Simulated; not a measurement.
**Geometry relaxation, with input and output: PtTeSe (part 1 of 2)**

System: PtTeSe (P3m1, 3 atoms in the cell).
Method: DFT PBE, scalar-relativistic, plane waves, PAW, no spin polarisation.

The structure was made by a generator, so it may or may not be a known phase. Figures and captions count atoms from 1; the log counts them from 0 in places.

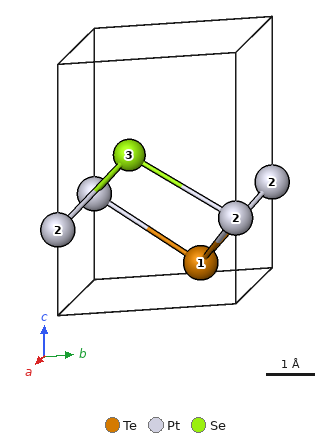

Fig. 1: The structure as given in the input (ball-and-stick view of the cell of the calculation, seen slightly off an axis; atoms are numbered from 1 in the order of the input).

Input:
```yaml
crystal:
  lattice:
    - [3.9907750503, 0.0, 0.0]
    - [-1.9953875251, 3.4561125743, 0.0]
    - [0.0, 0.0, 5.4460561773]
  atoms:
    - { symbol: Te, position: [0.3333333333, 0.6666666667, 0.0833163293] }
    - { symbol: Pt, position: [0.0, 0.0, 0.3413658452] }
    - { symbol: Se, position: [0.6666666667, 0.3333333333, 0.5753178256] }
basis:
  ecutwfc: 420
kpoints:
  mp_grid: { grid: [12, 12, 10] }
hamiltonian:
  xc: pbe
scf:
  occupations: { method: gaussian, width: 0.1 }
output:
  forces: true
  stress: true
  eigenvalues: true
relax:
  adjacent_minimum: "off"
  f_tol: 0.01
  max_steps: 30
  cell: { stress_tol: 0.1, fix: [volume] }
```

Run on 1 thread of Intel Xeon (Granite Rapids), 128 GiB of memory available, shared host.

Command:
```bash
dft run input.yaml --threads 1 --pin off --max-ram 2560MiB --backend cpu --events-out ev --progress --plain --runs-dir out
```

Log:
```
Engine: dft, x86_64-unknown-linux-gnu
Pseudopotentials: kind: paw
Pseudopotential: Te, paw, valence charge 16, recommended cutoff 420 eV (normal), Te.paw
Pseudopotential: Pt, paw, valence charge 18, recommended cutoff 420 eV (normal), Pt.paw
Pseudopotential: Se, paw, valence charge 16, recommended cutoff 420 eV (normal), Se.paw
Functional definition: PBE
  parameter kappa = 0.804
  parameter beta = 0.06672455060314922
  exchange = pbe_x(kappa = kappa, mu = beta*pi^2/3)
  correlation = pbe_c(beta = beta)
Crystal: 3 atoms, lattice volume = 75.115 Å³
Basis set: ecut = 420 eV, 1471 PW (Γ), exchange–correlation on 54×54×80 points (8 copies of the dense FFT grid, shifted against one another)
Bands: 30, of which v1, the nominal top of the filled ones, is band 25 counted from 1 (24 counted from 0)
Symmetry: 6 space group operations
Space group: P3m1 (ITA 156), of the structure as read, at distance tolerance 4.2e-5 Å
k-points: 162 of 1440 (time reversal used)
Non-local potential: Te, projectors of the file, l = 0: 2, l = 1: 2, l = 2: 2, l = 3: 2
Non-local potential: Pt, projectors of the file, l = 0: 3, l = 1: 2, l = 2: 2, l = 3: 1
Non-local potential: Se, projectors of the file, l = 0: 2, l = 1: 2, l = 2: 3, l = 3: 1
PAW form: soft (Blöchl's): semilocal exchange-correlation on the pseudo side does not see the compensation charge
PAW one-centre angular grid: Te, 590 points (default); XC on 64 Gauss nodes
PAW one-centre angular grid: Pt, 590 points (default); XC on 64 Gauss nodes
PAW one-centre angular grid: Se, 590 points (default); XC on 64 Gauss nodes
Initial density: superposition of atomic densities (neutral atoms: chi_scale 0, normalization atom), corrected by the library's trained network
Initial wavefunctions: pseudopotential atomic-orbital guess
Functional: x = pbe(κ = 0.804, μ = 0.2195149727645171), c = pbe(β = 0.06672455060314922)
SCF iter   1: F=—  HF=-24973.145849 eV  |F-HF|=—  |Δ(HF+E_count)|=         —  Δρ=2.05e-3  dr2=2.77e-3  ethr=1.77e-3  ⟨swp⟩=6.1  Hψ=20320  notcnv=0
preconditioner: auto → LDOS  [metal: Δε(μ)=0.019 eV  Ē_g=8.959 eV  σ=0.100 eV  W_gap=0.10  n_scr=22 (ndim 8)  ℏωp=20.1 eV  f_vac=0.043  D(μ)=0.94/eV (n_scr^D=2)  β→1.0]
SCF iter   2: F=—  HF=-24973.146984 eV  |F-HF|=—  |Δ(HF+E_count)|=   1.13e-3  Δρ=1.08e-3  dr2=1.37e-3  ethr=5.53e-6  ⟨swp⟩=2.1  Hψ=10263  notcnv=0  defer=10
SCF iter   3: F=—  HF=-24973.146610 eV  |F-HF|=—  |Δ(HF+E_count)|=   3.74e-4  Δρ=2.60e-4  dr2=7.21e-5  ethr=2.75e-6  ⟨swp⟩=2.0  Hψ=7344  notcnv=0  defer=10
SCF iter   4: F=—  HF=-24973.146622 eV  |F-HF|=—  |Δ(HF+E_count)|=   1.23e-5  Δρ=6.11e-5  dr2=3.13e-6  ethr=1.44e-7  ⟨swp⟩=2.0  Hψ=7347  notcnv=0  defer=10
SCF iter   5: F=—  HF=-24973.146624 eV  |F-HF|=—  |Δ(HF+E_count)|=   1.89e-6  Δρ=1.50e-5  dr2=1.65e-7  ethr=6.26e-9  ⟨swp⟩=2.0  Hψ=7036  notcnv=0  defer=10
SCF iter   6: F=-24973.146624 eV  HF=-24973.146624 eV  |F-HF|=8.21e-9  |Δ(HF+E_count)|=   1.70e-7  Δρ=4.44e-6  dr2=1.98e-8  ethr=2.00e-10  ⟨swp⟩=8.3  Hψ=21203  notcnv=0
SCF 1 converged in 6 iterations: F = -24973.146624 eV  dr2 = 1.98e-8
  greatest PAW one-centre occupation: 1.000 electrons in one spin orbital (limit 2), on the Pt atom at site 1 (counted from 0), in its partial waves of l = 0
relax step   1: F+E_penalty+E_count = -24973.14662425 eV  Δ(F+E_penalty+E_count) = +0.000e0 eV  max|allowed force component| = 3.172e-1 eV/Å  Δτ_max = 0.0000 Å  P = -3.216 GPa  Ω = 75.115 Å³  fix = [volume]  reactions: volume -3.216 GPa  (6 SCF iters, dr2 threshold 1.00e-7 eV, accepted)
Basis set: ecut = 420 eV, 1483 PW (Γ), exchange–correlation on 54×54×80 points (8 copies of the dense FFT grid, shifted against one another)
Initial density: handed on by an earlier stage of this run
Initial wavefunctions: those handed on with the density
iter 1 solved again at ethr=6.95e-5 eV; its pass at ethr=3.10e-3 eV (dr2=3.47e-2 eV) is discarded
SCF iter   1: F=—  HF=-24973.119454 eV  |F-HF|=—  |Δ(HF+E_count)|=         —  Δρ=7.28e-3  dr2=2.97e-2  ethr=6.95e-5  ⟨swp⟩=1.1  Hψ=25236  notcnv=0
preconditioner: auto → LDOS  [metal: Δε(μ)=0.021 eV  Ē_g=9.239 eV  σ=0.100 eV  W_gap=0.11  n_scr=22 (ndim 8)  ℏωp=20.1 eV  f_vac=0.071  D(μ)=0.88/eV (n_scr^D=2)  β→1.0]
SCF iter   2: F=—  HF=-24973.118383 eV  |F-HF|=—  |Δ(HF+E_count)|=   1.07e-3  Δρ=4.08e-3  dr2=2.28e-2  ethr=5.93e-5  ⟨swp⟩=2.0  Hψ=9072  notcnv=0
SCF iter   3: F=—  HF=-24973.112675 eV  |F-HF|=—  |Δ(HF+E_count)|=   5.71e-3  Δρ=5.79e-4  dr2=3.41e-4  ethr=4.57e-5  ⟨swp⟩=2.0  Hψ=7148  notcnv=0
SCF iter   4: F=—  HF=-24973.112656 eV  |F-HF|=—  |Δ(HF+E_count)|=   1.86e-5  Δρ=1.93e-4  dr2=4.77e-5  ethr=6.83e-7  ⟨swp⟩=2.1  Hψ=8025  notcnv=0
SCF iter   5: F=—  HF=-24973.112653 eV  |F-HF|=—  |Δ(HF+E_count)|=   2.64e-6  Δρ=4.23e-5  dr2=1.49e-6  ethr=9.53e-8  ⟨swp⟩=2.0  Hψ=7449  notcnv=0
SCF iter   6: F=-24973.112654 eV  HF=-24973.112654 eV  |F-HF|=4.69e-8  |Δ(HF+E_count)|=   3.79e-7  Δρ=1.33e-5  dr2=1.58e-7  ethr=6.00e-10  ⟨swp⟩=6.8  Hψ=23140  notcnv=0
SCF 2 converged in 6 iterations: F = -24973.112654 eV  dr2 = 1.58e-7
relax step   2: F+E_penalty+E_count = -24973.11265376 eV  Δ(F+E_penalty+E_count) = +3.397e-2 eV  max|allowed force component| = 8.521e-1 eV/Å  Δτ_max = 0.1090 Å  P = +1.984 GPa  Ω = 75.115 Å³  energy of the carried Pulay correction = +4.957e-18 eV  fix = [volume]  (6 SCF iters, dr2 threshold 3.00e-7 eV, rejected (line search))
iter 1 solved again at ethr=2.29e-5 eV; its pass at ethr=3.10e-3 eV (dr2=1.14e-2 eV) is discarded
SCF iter   1: F=—  HF=-24973.164166 eV  |F-HF|=—  |Δ(HF+E_count)|=         —  Δρ=4.96e-3  dr2=1.27e-2  ethr=2.29e-5  ⟨swp⟩=1.3  Hψ=22221  notcnv=0
preconditioner: auto → LDOS  [metal: Δε(μ)=0.045 eV  Ē_g=9.065 eV  σ=0.100 eV  W_gap=0.25  n_scr=22 (ndim 8)  ℏωp=20.1 eV  f_vac=0.053  D(μ)=0.90/eV (n_scr^D=2)  β→1.0]
SCF iter   2: F=—  HF=-24973.164053 eV  |F-HF|=—  |Δ(HF+E_count)|=   1.13e-4  Δρ=2.65e-3  dr2=1.03e-2  ethr=2.29e-5  ⟨swp⟩=2.0  Hψ=9066  notcnv=0
SCF iter   3: F=—  HF=-24973.161412 eV  |F-HF|=—  |Δ(HF+E_count)|=   2.64e-3  Δρ=3.92e-4  dr2=1.59e-4  ethr=2.07e-5  ⟨swp⟩=2.0  Hψ=6980  notcnv=0
SCF iter   4: F=—  HF=-24973.161402 eV  |F-HF|=—  |Δ(HF+E_count)|=   9.82e-6  Δρ=1.49e-4  dr2=2.68e-5  ethr=3.19e-7  ⟨swp⟩=2.0  Hψ=7959  notcnv=0
SCF iter   5: F=—  HF=-24973.161400 eV  |F-HF|=—  |Δ(HF+E_count)|=   2.15e-6  Δρ=2.66e-5  dr2=4.68e-7  ethr=5.37e-8  ⟨swp⟩=2.0  Hψ=7450  notcnv=0
SCF iter   6: F=—  HF=-24973.161408 eV  |F-HF|=—  |Δ(HF+E_count)|=   7.99e-6  Δρ=8.08e-6  dr2=5.20e-8  ethr=9.36e-10  ⟨swp⟩=2.0  Hψ=8427  notcnv=0
SCF iter   7: F=—  HF=-24973.161408 eV  |F-HF|=—  |Δ(HF+E_count)|=   2.35e-8  Δρ=2.22e-6  dr2=4.72e-9  ethr=1.04e-10  ⟨swp⟩=2.0  Hψ=6492  notcnv=0
SCF iter   8: F=—  HF=-24973.161408 eV  |F-HF|=—  |Δ(HF+E_count)|=   3.62e-9  Δρ=7.05e-7  dr2=5.33e-10  ethr=9.45e-12  ⟨swp⟩=2.0  Hψ=7322  notcnv=0
SCF iter   9: F=-24973.161408 eV  HF=-24973.161408 eV  |F-HF|=1.46e-11  |Δ(HF+E_count)|=  1.49e-10  Δρ=2.15e-7  dr2=4.09e-11  ethr=1.00e-12  ⟨swp⟩=5.0  Hψ=18357  notcnv=0
SCF 3 converged in 9 iterations: F = -24973.161408 eV  dr2 = 4.09e-11
relax step   3: F+E_penalty+E_count = -24973.16140769 eV  Δ(F+E_penalty+E_count) = -1.478e-2 eV  max|allowed force component| = 4.495e-2 eV/Å  Δτ_max = 0.0348 Å  P = -1.391 GPa  Ω = 75.115 Å³  fix = [volume]  reactions: volume -1.391 GPa  (9 SCF iters, accepted)
Basis set: ecut = 420 eV, 1507 PW (Γ), exchange–correlation on 54×54×80 points (8 copies of the dense FFT grid, shifted against one another)
iter 1 solved again at ethr=1.29e-6 eV; its pass at ethr=3.10e-3 eV (dr2=6.46e-4 eV) is discarded
SCF iter   1: F=—  HF=-24973.162701 eV  |F-HF|=—  |Δ(HF+E_count)|=         —  Δρ=8.52e-4  dr2=4.49e-4  ethr=1.29e-6  ⟨swp⟩=3.0  Hψ=27408  notcnv=0
preconditioner: auto → LDOS  [metal: Δε(μ)=0.027 eV  Ē_g=9.088 eV  σ=0.100 eV  W_gap=0.15  n_scr=22 (ndim 8)  ℏωp=20.1 eV  f_vac=0.054  D(μ)=0.84/eV (n_scr^D=2)  β→1.0]
SCF iter   2: F=—  HF=-24973.162690 eV  |F-HF|=—  |Δ(HF+E_count)|=   1.10e-5  Δρ=4.51e-4  dr2=2.69e-4  ethr=8.98e-7  ⟨swp⟩=2.0  Hψ=8153  notcnv=0
SCF iter   3: F=—  HF=-24973.162631 eV  |F-HF|=—  |Δ(HF+E_count)|=   5.95e-5  Δρ=8.19e-5  dr2=6.29e-6  ethr=5.37e-7  ⟨swp⟩=2.0  Hψ=6350  notcnv=0
SCF iter   4: F=-24973.162630 eV  HF=-24973.162630 eV  |F-HF|=6.36e-8  |Δ(HF+E_count)|=   5.55e-7  Δρ=1.45e-5  dr2=1.61e-7  ethr=5.62e-10  ⟨swp⟩=4.9  Hψ=25400  notcnv=0
SCF 4 converged in 4 iterations: F = -24973.162630 eV  dr2 = 1.61e-7
relax step   4: F+E_penalty+E_count = -24973.16263020 eV  Δ(F+E_penalty+E_count) = -1.223e-3 eV  max|allowed force component| = 2.639e-2 eV/Å  Δτ_max = 0.0076 Å  P = -0.834 GPa  Ω = 75.115 Å³  fix = [volume]  reactions: volume -0.834 GPa  (4 SCF iters, dr2 threshold 2.81e-7 eV, accepted)
iter 1 solved again at ethr=3.55e-8 eV; its pass at ethr=3.10e-3 eV (dr2=1.77e-5 eV) is discarded
SCF iter   1: F=—  HF=-24973.162702 eV  |F-HF|=—  |Δ(HF+E_count)|=         —  Δρ=2.62e-4  dr2=1.49e-5  ethr=3.55e-8  ⟨swp⟩=3.0  Hψ=25323  notcnv=0
preconditioner: auto → LDOS  [metal: Δε(μ)=0.024 eV  Ē_g=9.088 eV  σ=0.100 eV  W_gap=0.13  n_scr=22 (ndim 8)  ℏωp=20.1 eV  f_vac=0.055  D(μ)=0.84/eV (n_scr^D=2)  β→1.0]
SCF iter   2: F=—  HF=-24973.162710 eV  |F-HF|=—  |Δ(HF+E_count)|=   8.65e-6  Δρ=4.55e-5  dr2=3.38e-6  ethr=2.98e-8  ⟨swp⟩=2.0  Hψ=8426  notcnv=0
SCF iter   3: F=—  HF=-24973.162710 eV  |F-HF|=—  |Δ(HF+E_count)|=   4.94e-7  Δρ=2.68e-5  dr2=1.59e-6  ethr=6.76e-9  ⟨swp⟩=2.0  Hψ=8494  notcnv=0
SCF iter   4: F=—  HF=-24973.162709 eV  |F-HF|=—  |Δ(HF+E_count)|=   3.50e-7  Δρ=1.05e-5  dr2=2.06e-7  ethr=3.18e-9  ⟨swp⟩=2.1  Hψ=5795  notcnv=0
SCF iter   5: F=-24973.162709 eV  HF=-24973.162709 eV  |F-HF|=8.07e-9  |Δ(HF+E_count)|=   5.17e-8  Δρ=2.13e-6  dr2=9.18e-9  ethr=8.70e-11  ⟨swp⟩=3.6  Hψ=21125  notcnv=0
SCF 5 converged in 5 iterations: F = -24973.162709 eV  dr2 = 9.18e-9
relax step   5: F+E_penalty+E_count = -24973.16270938 eV  Δ(F+E_penalty+E_count) = -7.918e-5 eV  max|allowed force component| = 3.316e-3 eV/Å  Δτ_max = 0.0017 Å  P = -0.846 GPa  Ω = 75.115 Å³  energy of the carried Pulay correction = +4.957e-18 eV  fix = [volume]  reactions: volume -0.846 GPa  (5 SCF iters, dr2 threshold 4.35e-8 eV, accepted)
Initial wavefunctions: pseudopotential atomic-orbital guess (no wavefunctions were taken with the density)
iter 1 solved again at ethr=3.20e-7 eV; its pass at ethr=3.10e-3 eV (dr2=1.60e-4 eV) is discarded
SCF iter   1: F=—  HF=-24973.161361 eV  |F-HF|=—  |Δ(HF+E_count)|=         —  Δρ=3.11e-4  dr2=1.74e-6  ethr=3.20e-7  ⟨swp⟩=3.8  Hψ=32268  notcnv=0
SCF iter   2: F=—  HF=-24973.162677 eV  |F-HF|=—  |Δ(HF+E_count)|=   1.32e-3  Δρ=1.11e-5  dr2=1.93e-7  ethr=3.48e-9  ⟨swp⟩=2.6  Hψ=7053  notcnv=0
SCF iter   3: F=—  HF=-24973.162677 eV  |F-HF|=—  |Δ(HF+E_count)|=  5.42e-10  Δρ=6.65e-6  dr2=7.06e-8  ethr=3.86e-10  ⟨swp⟩=2.0  Hψ=7475  notcnv=0
SCF iter   4: F=—  HF=-24973.162677 eV  |F-HF|=—  |Δ(HF+E_count)|=   1.90e-9  Δρ=1.62e-6  dr2=1.70e-9  ethr=1.41e-10  ⟨swp⟩=2.0  Hψ=7455  notcnv=0
SCF iter   5: F=—  HF=-24973.162677 eV  |F-HF|=—  |Δ(HF+E_count)|=  5.78e-10  Δρ=3.46e-7  dr2=1.50e-10  ethr=3.39e-12  ⟨swp⟩=2.0  Hψ=7457  notcnv=0
SCF iter   6: F=-24973.162677 eV  HF=-24973.162677 eV  |F-HF|=7.28e-12  |Δ(HF+E_count)|=  1.16e-10  Δρ=1.58e-7  dr2=2.36e-11  ethr=1.00e-12  ⟨swp⟩=6.0  Hψ=20142  notcnv=0
SCF 6 converged in 6 iterations: F = -24973.162677 eV  dr2 = 2.36e-11
relax step   6: F+E_penalty+E_count = -24973.16267693 eV  Δ(F+E_penalty+E_count) = +3.245e-5 eV  max|allowed force component| = 3.257e-3 eV/Å  Δτ_max = 0.0000 Å  P = -0.846 GPa  Ω = 75.115 Å³  fix = [volume]  reactions: volume -0.846 GPa  stress off target by 4.00e-3 GPa on what of the cell is left free  SCF on the basis re-selected at this cell (its energy is not comparable with the rows above)  (6 SCF iters)
```

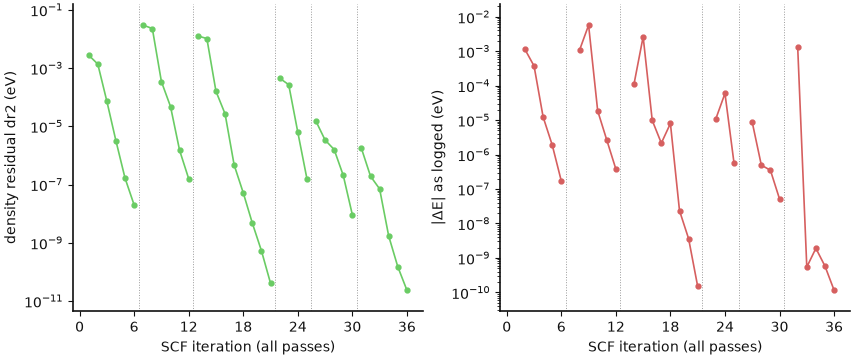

Fig. 2: Convergence of the self-consistent field: density residual dr2 and size of the energy change against the SCF iteration. The dotted lines part the SCF passes of the relaxation: geometry steps, rejected trials and re-solves on a re-selected basis. The 6 passes take 4 to 9 iterations each, 36 in all.

Run time: the PBE fixed-volume relaxation behind this (3 atoms in its input) took 90 s of wall time on one thread of Intel Xeon 6975P-C (Granite Rapids). The machine was shared with other jobs. The program was a development build.
